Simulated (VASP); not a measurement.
# A VASP study of SrTiO3 (PBE): structure first, properties next, part 2 of 6

What structure does SrTiO3 take at this level, and what are its properties? The start is a cell from a database of measured crystal structures.

VASP 6.6.1; PBE; plane waves and PAW (Sr_sv, Ti_sv, O).

So far: The starting structure; Relaxing cell and atoms (PBE).

## (2) Relaxing cell and atoms (PBE) (continued)

The steps of the relaxation (22 of 23):

| step | energy less that of the first step (eV) | largest force (eV/Å) | pressure (GPa) | volume (Å³) |
| --- | --- | --- | --- | --- |
| 1 | 0.0000 | 0.0151 | 6.13 | 118.39 |
| 2 | -0.0111 | 0.0058 | -5.05 | 126.31 |
| 3 | -0.0745 | 0.0100 | -0.03 | 122.42 |
| 4 | -0.0745 | 0.0101 | 0.04 | 122.33 |
| 5 | -0.0745 | 0.0102 | 0.08 | 122.33 |
| 6 | -0.0745 | 0.0104 | 0.09 | 122.33 |
| 7 | -0.0746 | 0.0111 | 0.08 | 122.34 |
| 8 | -0.0749 | 0.0119 | 0.07 | 122.34 |
| 9 | -0.0753 | 0.0146 | 0.05 | 122.34 |
| 10 | -0.0762 | 0.0166 | 0.03 | 122.35 |
| 11 | -0.0768 | 0.0091 | -0.05 | 122.36 |
| 13 | -0.0769 | 0.0065 | -0.06 | 122.36 |
| 14 | -0.0769 | 0.0054 | -0.06 | 122.36 |
| 15 | -0.0770 | 0.0057 | -0.06 | 122.36 |
| 16 | -0.0772 | 0.0048 | -0.06 | 122.36 |
| 17 | -0.0774 | 0.0028 | -0.07 | 122.35 |
| 18 | -0.0778 | 0.0023 | -0.10 | 122.34 |
| 19 | -0.0775 | 0.0190 | -0.13 | 122.32 |
| 20 | -0.0779 | 0.0057 | -0.09 | 122.33 |
| 21 | -0.0785 | 0.0056 | -0.08 | 122.32 |
| 22 | -0.0797 | 0.0032 | -0.04 | 122.27 |
| 23 | -0.0808 | 0.0018 | 0.08 | 122.18 |

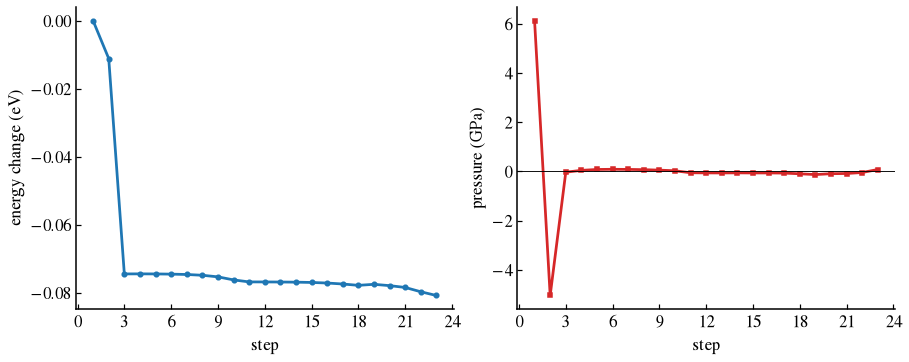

Energy and pressure along the relaxation.

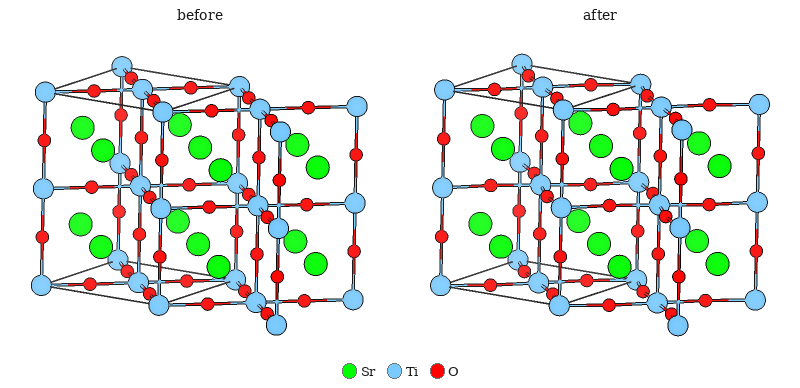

Before and after, at one scale.

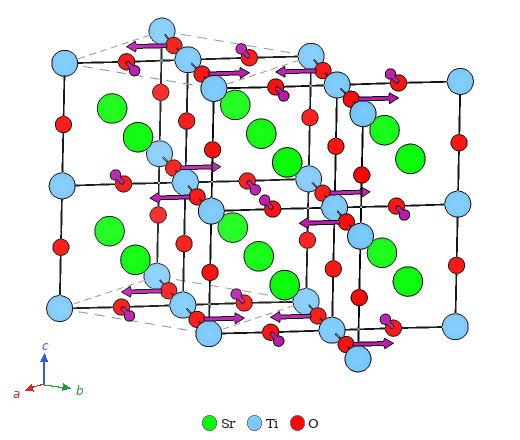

Displacements in the relaxation, exaggerated, measured against the changing cell; the longest in the cell stands for 0.12 Å. 1×2×1 conventional cells are drawn. Some periodic images of atoms are drawn too.

| conventional cell, symmetrised | before | after | change |
| --- | --- | --- | --- |
| a (Å) | 5.511 | 5.563 | +0.9 % |
| b (Å) | 5.511 | 5.563 | +0.9 % |
| c (Å) | 7.796 | 7.896 | +1.3 % |
| volume (Å³/atom) | 11.84 | 12.22 | +3.2 % |

The atoms that moved most (Å, as changes of fractional coordinates times the final cell):

| atom | dx | dy | dz | length |
| --- | --- | --- | --- | --- |
| O9 | 0.085 | 0.085 | 0.000 | 0.120 |
| O7 | -0.085 | -0.085 | 0.000 | 0.120 |
| O8 | 0.085 | -0.085 | 0.000 | 0.120 |
| O10 | -0.085 | 0.085 | 0.000 | 0.120 |

The relaxed structure:

```cif
data_structure
_symmetry_space_group_name_H-M 'P 1'
_symmetry_Int_Tables_number 1
_cell_length_a 5.5731
_cell_length_b 5.5731
_cell_length_c 5.5731
_cell_angle_alpha 120.118
_cell_angle_beta 120.118
_cell_angle_gamma 89.796
_cell_volume 122.18
loop_
_atom_site_label
_atom_site_type_symbol
_atom_site_fract_x
_atom_site_fract_y
_atom_site_fract_z
_atom_site_occupancy
Sr1 Sr 0.75000 0.25000 0.50000 1
Sr2 Sr 0.25000 0.75000 0.50000 1
Ti3 Ti 0.00000 0.00000 0.00000 1
Ti4 Ti 0.50000 0.50000 0.00000 1
O5 O 0.25000 0.25000 0.00000 1
O6 O 0.75000 0.75000 0.00000 1
O7 O 0.72988 0.22988 0.95976 1
O8 O 0.22988 0.27012 0.50000 1
O9 O 0.27012 0.77012 0.04024 1
O10 O 0.77012 0.72988 0.50000 1
```

Numbers from this step:

| Item | Value |
| --- | --- |
| electrons | 80 |
| bands | 50 |
| irreducible k-points | 30 |
| symmetry operations | 16 |
| free energy (TOTEN) | -80.2101 eV |
| Fermi energy | 4.121 eV |
| pressure | 0.07768 GPa |
| metallic | no |
| valence top at k | 0, 0, 0 |
| conduction bottom at k | 0, 0, 0 |
| least direct gap at k | 0, 0, 0 |
| SCF cycles over all ionic steps | 152 |
| gap on the k-mesh | 1.881 eV |
| least direct gap on the k-mesh | 1.881 eV |

It ends with a largest force of 0.002 eV/Å and a pressure of 0.08 GPa. The volume lies +3.2 % from that of the database's start.

## (3) Second relaxation

A relaxation keeps the plane waves of the cell it began with, so it is repeated from the new cell, on a basis made for it.

Input file INCAR:

```
SYSTEM = SrTiO3
PREC = Accurate
ENCUT = 520
EDIFF = 1E-06
NELM = 100
ISMEAR = 0
SIGMA = 0.05
LREAL = .FALSE.
ALGO = Normal
GGA = PE
NBANDS = 50
LASPH = .TRUE.
LORBIT = 11
LWAVE = .FALSE.
LCHARG = .FALSE.
KPAR = 8
IBRION = 2
NSW = 60
ISIF = 3
EDIFFG = -0.01
```

Input file POSCAR:

```
SrTiO3
1.0
   -2.7816033099      2.7816033099      3.9478048417
    2.7816033099     -2.7816033099      3.9478048417
    2.7816033099      2.7816033099     -3.9478048417
Sr Ti O
2 2 6
Direct
    0.7500000000      0.2500000000      0.5000000000
    0.2500000000      0.7500000000      0.5000000000
    0.0000000000      0.0000000000      0.0000000000
    0.5000000000      0.5000000000      0.0000000000
    0.2500000000      0.2500000000      0.0000000000
    0.7500000000      0.7500000000      0.0000000000
    0.7298819787      0.2298819787      0.9597639575
    0.2298819787      0.2701180213      0.5000000000
    0.2701180213      0.7701180213      0.0402360425
    0.7701180213      0.7298819787      0.5000000000
```

Input file KPOINTS:

```
Automatic mesh
0
Gamma
6 6 6
0 0 0
```

The projector-augmented-wave data sets are Sr_sv, Ti_sv and O (PBE family, release 64).

Command:

```
$ mpirun -np 8 vasp_std
```

Output:

```text
[banner, memory and clock lines left out]
running    8 mpi-ranks, on    1 nodes
 distrk:  each k-point on    1 cores,    8 groups
 distr:  one band on    1 cores,    1 groups

 POSCAR found type information on POSCAR SrTiO
 POSCAR found :  3 types and      10 ions
 [... a notice as in an earlier step ...]

 LDA part: xc-table for (Slater+PW92), standard interpolation
 POSCAR, INCAR and KPOINTS ok, starting setup
 FFT: planning ... GRIDC
 FFT: planning ... GRID_SOFT
 FFT: planning ... GRID
 WAVECAR not read
 entering main loop
       N       E                     dE             d eps       ncg     rms          rms(c)
DAV:   1     0.982340628611E+03    0.98234E+03   -0.40498E+04  3000   0.174E+03
DAV:   2     0.453933317408E+02   -0.93695E+03   -0.88634E+03  3316   0.502E+02
DAV:   3    -0.937669729448E+02   -0.13916E+03   -0.13586E+03  4004   0.185E+02
DAV:   4    -0.100800817265E+03   -0.70338E+01   -0.70191E+01  4432   0.412E+01
DAV:   5    -0.101123238658E+03   -0.32242E+00   -0.32215E+00  4400   0.689E+00    0.366E+01
DAV:   6    -0.798495123681E+02    0.21274E+02   -0.11559E+02  4396   0.717E+01    0.217E+01
DAV:   7    -0.803902271651E+02   -0.54071E+00   -0.19827E+01  4008   0.250E+01    0.151E+01
DAV:   8    -0.803253409110E+02    0.64886E-01   -0.31348E+00  4122   0.142E+01    0.409E+00
DAV:   9    -0.802234671141E+02    0.10187E+00   -0.76066E-01  4194   0.652E+00    0.136E+00
DAV:  10    -0.802447882149E+02   -0.21321E-01   -0.32526E-01  3672   0.272E+00    0.149E+00
DAV:  11    -0.802144256629E+02    0.30363E-01   -0.99251E-02  4024   0.239E+00    0.171E-01
DAV:  12    -0.802151522693E+02   -0.72661E-03   -0.11224E-02  3880   0.501E-01    0.151E-01
DAV:  13    -0.802149094681E+02    0.24280E-03   -0.14470E-03  4542   0.323E-01    0.487E-02
DAV:  14    -0.802150043653E+02   -0.94897E-04   -0.34524E-04  4144   0.155E-01    0.578E-02
DAV:  15    -0.802149614919E+02    0.42873E-04   -0.15225E-04  4030   0.126E-01    0.193E-02
DAV:  16    -0.802149628905E+02   -0.13987E-05   -0.33376E-05  4134   0.345E-02    0.664E-03
DAV:  17    -0.802149625103E+02    0.38024E-06   -0.15473E-06  2550   0.773E-03
   1 F= -.80214963E+02 E0= -.80214963E+02  d E =-.802150E+02
 curvature:   0.00 expect dE= 0.000E+00 dE for cont linesearch  0.000E+00
 trial: gam= 0.00000 g(F)=  0.606E-06 g(S)=  0.977E-04 ort = 0.000E+00 (trialstep = 0.100E+01)
 search vector abs. value=  0.984E-04
 bond charge predicted
       N       E                     dE             d eps       ncg     rms          rms(c)
DAV:   1    -0.802156513578E+02   -0.68847E-03   -0.20385E-02  3920   0.103E+00    0.228E-01
DAV:   2    -0.802150878343E+02    0.56352E-03   -0.20790E-03  3642   0.318E-01    0.805E-02
DAV:   3    -0.802149939098E+02    0.93925E-04   -0.60051E-04  3728   0.108E-01    0.314E-02
DAV:   4    -0.802149913840E+02    0.25258E-05   -0.10210E-04  4542   0.445E-02    0.262E-02
DAV:   5    -0.802149922515E+02   -0.86748E-06   -0.10556E-05  4584   0.240E-02    0.199E-02
DAV:   6    -0.802149948227E+02   -0.25712E-05   -0.16277E-05  4664   0.142E-02    0.939E-03
DAV:   7    -0.802149943499E+02    0.47275E-06   -0.34866E-06  3332   0.816E-03
   2 F= -.80214994E+02 E0= -.80214994E+02  d E =-.318396E-04
 trial-energy change:   -0.000032  1 .order   -0.000027   -0.000098    0.000044
 step:   0.7300(harm=  0.6926)  dis= 0.00004  next Energy=   -80.215000 (dE=-0.376E-04)
 reached required accuracy - stopping structural energy minimisation
```

It took 37 s on 8 MPI ranks of Intel Xeon 6975P-C (Granite Rapids), shared host; peak memory 3.2 GiB.

OUTCAR, selected parts (step 3):

```text
  LATTYP: Found a body centered tetragonal cell.
 ALAT       =     5.5632066198
 C/A-ratio  =     1.4192551568

 Found     30 irreducible k-points:

   ENCUT  =  520.0 eV  38.22 Ry    6.18 a.u.  10.36 10.36 10.36*2*pi/ulx,y,z

   NELECT =      80.0000    total number of electrons

 E-fermi :   4.1096

 k-point     1 :       0.0000    0.0000    0.0000
  band No.  band energies     occupation
    ...
     36       3.5484      2.00000
     37       3.5484      2.00000
     38       3.7744      2.00000
     39       3.8668      2.00000
     40       3.8668      2.00000
     41       5.7457      0.00000
     42       5.7457      0.00000
     43       5.7563      0.00000
     44       7.8315      0.00000
     45       8.0197      0.00000
    ...

 k-point     2 :       0.1667    0.0000    0.0000
  band No.  band energies     occupation
    ...
     36       3.3196      2.00000
     37       3.3440      2.00000
     38       3.6690      2.00000
     39       3.6919      2.00000
     40       3.7759      2.00000
     41       5.9930      0.00000
     42       6.0420      0.00000
     43       6.0555      0.00000
     44       7.9295      0.00000
     45       8.0316      0.00000
    ...

  Total       -0.0496652     -0.0496652     -0.0321909      0.0000000      0.0000000      0.0000000
  in kB       -0.6505509     -0.6505509     -0.4216593      0.0000000      0.0000000      0.0000000
  external PRESSURE =      -0.5742537 kB  Pullay stress =       0.0000000 kB

  energy-cutoff  :      520.00
  volume of cell :      122.32
      direct lattice vectors                 reciprocal lattice vectors
    -2.782315337  2.782315337  3.950108516     0.000000000  0.179706446  0.126578801
     2.782315337 -2.782315337  3.950108516     0.179706446  0.000000000  0.126578801
     2.782315337  2.782315337 -3.950108516     0.179706446  0.179706446  0.000000000

 POSITION                                       TOTAL-FORCE (eV/Angst)
 -----------------------------------------------------------------------------------
      0.00000      2.78232      1.97505         0.000000      0.000000      0.000000
      2.78232      0.00000      1.97505         0.000000      0.000000      0.000000
      5.56463      0.00000      0.00000         0.000000      0.000000      0.000000
      2.78232      2.78232      0.00000         0.000000      0.000000      0.000000
      2.78232      2.78232     -1.97505         0.000000      0.000000      0.000000
      2.78232      2.78232      1.97505         0.000000      0.000000      0.000000
      1.27915      4.06146     -0.00000        -0.001138     -0.001138     -0.000000
      1.50317      1.27915     -0.00000         0.001138     -0.001138     -0.000000
      1.50317     -1.27915      3.95011         0.001138      0.001138      0.000000
      1.27915      1.50317      3.95011        -0.001138      0.001138      0.000000
 -----------------------------------------------------------------------------------
    total drift:                                0.000000      0.000000      0.000000

  FREE ENERGIE OF THE ION-ELECTRON SYSTEM (eV)
  ---------------------------------------------------
  free  energy   TOTEN  =       -80.2149943499 eV

  energy  without entropy=      -80.2149943499  energy(sigma->0) =      -80.21499435

 total charge
# of ion       s       p       d       tot
------------------------------------------
    1        1.998   5.794   0.198   7.989
    2        1.998   5.794   0.198   7.989
    3        2.221   6.296   1.723  10.241
    4        2.221   6.296   1.723  10.241
    5        1.563   3.477   0.000   5.040
    6        1.563   3.477   0.000   5.040
    7        1.563   3.479   0.000   5.043
    8        1.563   3.479   0.000   5.043
    9        1.563   3.479   0.000   5.043
   10        1.563   3.479   0.000   5.043
--------------------------------------------------
tot         17.819  45.051   3.842  66.712

[... 5 parts as in an earlier step ...]

[... 7 further parts left out ...]
```

Little changed from the start: no atom moved by 0.005 Å and no cell edge by 0.1 %.

This step gave:

```yaml
free_energy_toten: -80.2150 eV
fermi_energy: 4.110 eV
pressure: -0.05743 GPa
scf_cycles_over_all_ionic_steps: 24
gap_on_the_k_mesh: 1.879 eV
least_direct_gap_on_the_k_mesh: 1.879 eV
```

It ends with a largest force of 0.002 eV/Å and a pressure of -0.06 GPa. The volume moved by only 0.11 %, so the volume is settled.

(Continued in part 3 of 6.)

[Lines on the potential files, build, host, timing and source positions are cut from VASP's logs without a mark.]

[Logs are printed without paths, hosts, clocks, repeated set-up lines and the standing remarks that a program may print on its own settings, such as how far it seeks lower states.]

[Hosts, paths, dates, database ids (printed as entryN), source tags and the programs' standing remarks are cut or masked in the printed files.]

[A measured line is paired with the nearest computed mode of its activity, which favours agreement.]

[In band tables of VASP the shares of atoms and orbitals are scaled to a sum of 1 inside the atoms' spheres.]
